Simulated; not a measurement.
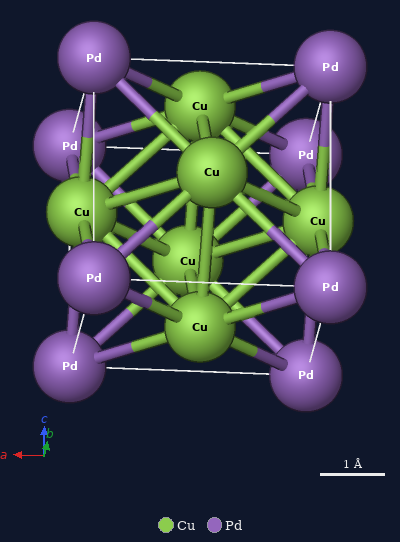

*The input geometry (ball-and-stick view of the cell of the calculation, seen at an oblique angle). An atom can appear more than once, as a periodic image.*

# Run report: Cu3Pd, single-point calculation

The run: single-point calculation of Cu3Pd (Pm-3m, 4 atoms in the cell). Method and program: DFT, r2SCAN, plane waves, PAW, no spin polarisation.

The structure derives from an entry of the Crystallography Open Database.

**The input**
```yaml
crystal:
  lattice:
    - [3.7219994454, 0.0, 0.0]
    - [0.0, 3.7219994454, 0.0]
    - [0.0, 0.0, 3.7219994454]
  atoms:
    - { symbol: Cu, position: [0.0, 0.5, 0.5] }
    - { symbol: Cu, position: [0.5, 0.0, 0.5] }
    - { symbol: Cu, position: [0.5, 0.5, 0.0] }
    - { symbol: Pd, position: [0.0, 0.0, 0.0] }
basis:
  ecutwfc: "300 eV"
  ecutrho_ratio: 4
kpoints:
  mp_grid: { grid: [10, 10, 10] }
hamiltonian:
  xc: r2scan
scf:
  occupations: { method: fermi_dirac, width: 0.025 }
output:
  forces: true
  stress: true
```

Run on 4 threads of Arm Neoverse V2, 112 GiB of memory available, shared host.

Command:
```bash
dft run input.yaml --threads 4 --pin off --max-ram 9216MiB --backend cpu --events-out ev --progress --plain --runs-dir out
```

**The program's output**
```
Warning: basis.ecutwfc = 300 eV is below the records' recommended 500 eV, and the density's cutoff is lower with it unless basis.ecutrho_ratio is high enough to keep the records' density cutoff: compare with a run at a higher cutoff
Warning: basis.ecutrho_ratio = 4 (ecutrho = 1200 eV) is below the records' recommended 2000 eV
Engine: dft, aarch64-unknown-linux-gnu
Pseudopotentials: kind: paw
Pseudopotential: Cu, paw, valence charge 19, recommended cutoff 500 eV (meta_gga), Cu.paw
Pseudopotential: Pd, paw, valence charge 18, recommended cutoff 500 eV (meta_gga), Pd.paw
Functional definition: r2SCAN
  parameter k0 = 0.174
  parameter k1 = 0.065
  parameter a1 = 4.9479
  exchange = r2scan_x(k0 = k0, k1 = k1, a1 = a1)
  correlation = r2scan_c
Crystal: 4 atoms, lattice volume = 51.562 Å³
Basis set: ecut = 300 eV, 619 PW (Γ), exchange–correlation on 96×96×96 points (64 copies of the dense FFT grid, shifted against one another)
Bands: 43, of which v1, the nominal top of the filled ones, is band 38 counted from 1 (37 counted from 0)
Symmetry: 48 space group operations
Space group: Pm-3m (ITA 221), of the structure as read, at distance tolerance 3.7e-5 Å
k-points: 56 of 1000
Non-local potential: Cu, projectors of the file, l = 0: 3, l = 1: 2, l = 2: 3, l = 3: 1
Non-local potential: Pd, projectors of the file, l = 0: 2, l = 1: 2, l = 2: 2, l = 3: 1
PAW form: soft (Blöchl's): semilocal exchange-correlation on the pseudo side does not see the compensation charge
PAW frozen core: Cu, regenerated for the run's functional (the file was generated under x = pbe(κ = 0.804, μ = 0.2195149727645171), c = pbe(β = 0.06672455060314922))
PAW frozen core: Pd, regenerated for the run's functional (the file was generated under x = pbe(κ = 0.804, μ = 0.2195149727645171), c = pbe(β = 0.06672455060314922))
PAW one-centre angular grid: Cu, 590 points (default); XC on 160 Gauss nodes
PAW one-centre angular grid: Pd, 590 points (default); XC on 160 Gauss nodes
Initial density: superposition of atomic densities (neutral atoms: chi_scale 0, normalization atom), corrected by the library's trained network
Initial wavefunctions: pseudopotential atomic-orbital guess
Functional: x = r2scan, c = r2scan; τ floored in thin density (d = 2e-4 eV/Å³)
SCF iter   1: F=—  HF=-26878.957753 eV  |F-HF|=—  |Δ(HF+E_count)|=         —  Δρ=3.75e-2  dr2=4.16e-1  dr2_τ=8.34e-3  ethr=1.77e-3  ⟨swp⟩=5.7  Hψ=7708  notcnv=0
preconditioner: auto → Kerker (q_TF=auto, 2.904 Å⁻¹)  [metal: Δε(μ)=0.017 eV  Ē_g=8.503 eV  σ=0.025 eV  W_gap=0.17  n_scr=18 (ndim 8)  ℏωp=33.9 eV  f_vac=0.000  D(μ)=1.19/eV (n_scr^D=6)]
SCF iter   2: F=—  HF=-26878.958358 eV  |F-HF|=—  |Δ(HF+E_count)|=   6.05e-4  Δρ=1.16e-2  dr2=4.71e-2  dr2_τ=4.46e-3  ethr=5.54e-4  ⟨swp⟩=2.0  Hψ=3096  notcnv=0  defer=58
preconditioner: auto → Resta (q_TF=auto, 2.904 Å⁻¹)  ε∞=17.2  [insulator: Δε(μ)=0.067 eV  Ē_g=8.425 eV  σ=0.025 eV  W_gap=0.55  n_scr=18 (ndim 8)  ℏωp=33.9 eV  f_vac=0.000  D(μ)=1.13/eV (n_scr^D=6)  ε∞_Penn≈17.2]
SCF iter   3: F=—  HF=-26878.957039 eV  |F-HF|=—  |Δ(HF+E_count)|=   1.32e-3  Δρ=2.07e-2  dr2=1.41e-1  dr2_τ=9.96e-4  ethr=6.28e-5  ⟨swp⟩=2.0  Hψ=4691  notcnv=0  defer=58
SCF iter   4: F=—  HF=-26878.926347 eV  |F-HF|=—  |Δ(HF+E_count)|=   3.07e-2  Δρ=2.98e-3  dr2=3.53e-3  dr2_τ=1.74e-4  ethr=6.28e-5  ⟨swp⟩=2.0  Hψ=3802  notcnv=0  defer=58
SCF iter   5: F=—  HF=-26878.929563 eV  |F-HF|=—  |Δ(HF+E_count)|=   3.22e-3  Δρ=2.98e-3  dr2=1.96e-3  dr2_τ=1.65e-4  ethr=4.71e-6  ⟨swp⟩=2.0  Hψ=4451  notcnv=0  defer=57
SCF iter   6: F=—  HF=-26878.929918 eV  |F-HF|=—  |Δ(HF+E_count)|=   3.55e-4  Δρ=7.96e-4  dr2=1.66e-4  dr2_τ=5.03e-6  ethr=2.62e-6  ⟨swp⟩=2.0  Hψ=3473  notcnv=0  defer=57
SCF iter   7: F=—  HF=-26878.929931 eV  |F-HF|=—  |Δ(HF+E_count)|=   1.27e-5  Δρ=1.77e-4  dr2=1.35e-5  dr2_τ=1.10e-7  ethr=2.21e-7  ⟨swp⟩=2.0  Hψ=3754  notcnv=0  defer=57
SCF iter   8: F=—  HF=-26878.929926 eV  |F-HF|=—  |Δ(HF+E_count)|=   4.82e-6  Δρ=3.41e-5  dr2=4.82e-7  dr2_τ=1.16e-8  ethr=1.80e-8  ⟨swp⟩=2.0  Hψ=3542  notcnv=0  defer=57
SCF iter   9: F=-26878.929927 eV  HF=-26878.929927 eV  |F-HF|=2.16e-8  |Δ(HF+E_count)|=   8.77e-7  Δρ=1.30e-5  dr2=5.71e-8  dr2_τ=5.52e-10  ethr=1.33e-10  ⟨swp⟩=4.0  Hψ=8185  notcnv=0
SCF 1 converged in 9 iterations: F = -26878.929927 eV  dr2 = 5.71e-8
  greatest PAW one-centre occupation: 1.002 electrons in one spin orbital (limit 2), on the Pd atom at site 3 (counted from 0), in its partial waves of l = 1
```

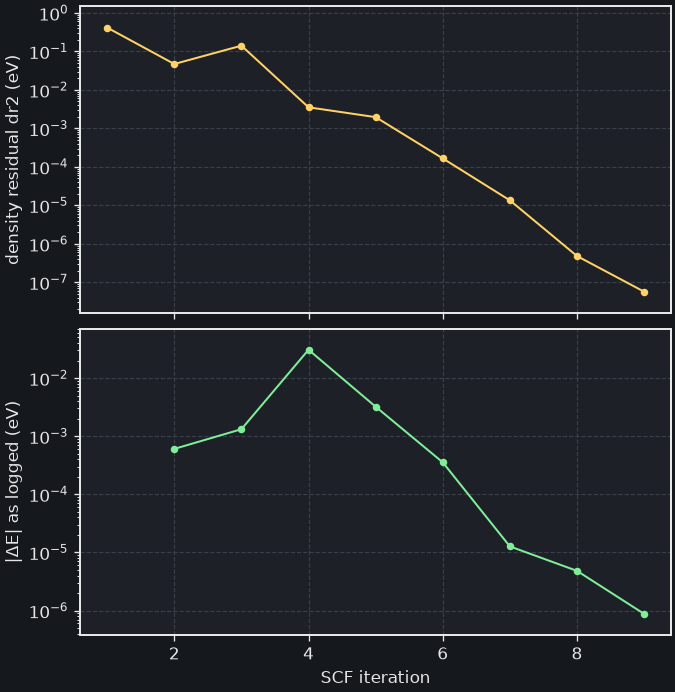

*Convergence of the self-consistent field: density residual dr2 and size of the energy change against the SCF iteration.*

The residual comes down, with one marked jump up, by a factor of about 3, at step 3.

```
SCF converged after 9 iterations
Free energy (F): -26878.929927 eV
Harris-Foulkes:  -26878.929927 eV  (|F-HF|=2.16e-8)
Internal energy: -26878.927343 eV  (E = F + TS)
E sigma→0 (E₀):  -26878.928635 eV
Entropy (-TS):   -0.002584 eV (-0.646 meV/atom)
Fermi energy:    16.662005 eV
--- Per-component energies (eV) ---
  E_band       = -1338.730937
  E_kinetic    = 1416.806749
  E_local      = -14270.431449  (includes V_loc(G=0)·N_el)
  E_nonlocal   = 1438.547581
  E_hartree    = 6262.125447
  E_xc         = -409.637218
  E_vxc        = -603.270771  (∫ρ·V_xc dr)
  E_paw        = -8839.753368  (= ΣΔE_a)
  E_vpaw       = -1888.328175  (= ΣTr[D̂ρ^β])
  E_aug_tail   = -0.009893  (compensation charges beyond the density's cutoff)
  E_vtau       = 43.676547  (kinetic-family band-sum trace: ∫τ·v_τ [+ j·A + Jᵃ·Aᵃ] dr)
  E_ewald      = -12475.219782
  E_core_change = -1.355411  (= ΣΔE_core)
  E_smearing   = -0.002584  (= −TS)
  E_closure    = 0.000000  (closes the sum)
  Σ components = -26878.929927   (vs F -26878.929927, Δ=0.00e0)
--- Forces (eV/Å), atoms counted from 1 ---
  atom   1  Cu     0.00000000     0.00000000     0.00000000
  atom   2  Cu    -0.00000000    -0.00000000     0.00000000
  atom   3  Cu    -0.00000000    -0.00000000    -0.00000000
  atom   4  Pd    -0.00000000    -0.00000000    -0.00000000
  max |Σ_I F_I| component: 1.06e-28 eV/Å
--- Stress (GPa, compression-positive) ---
       -5.704842      -0.000000       0.000000
        0.000000      -5.704842      -0.000000
        0.000000      -0.000000      -5.704842
  P = ⅓ Tr σ = -5.7048 GPa (-57.048 kbar)
```

**Summary**

```csv
quantity,value
outcome,converged
space group (tolerance 0.01 Å),Pm-3m (221)
electrons treated,75
free energy,−26878.9299 eV
Fermi energy,16.662 eV
pressure,−5.70 GPa
largest force (length of the vector),under 0.001 eV/Å
wall time,2.3 s (CPU time 8.3 s)
peak memory,0.42 GiB
```

Settings chosen away from the usual ones: scf.occupations.method = "fermi_dirac", scf.occupations.width = 0.025, basis.ecutwfc = "300 eV". These settings are looser than, or depart from, a standard set-up, so the numbers are not reference values for this system. Warnings of the run: the cutoff is below the recommended one.
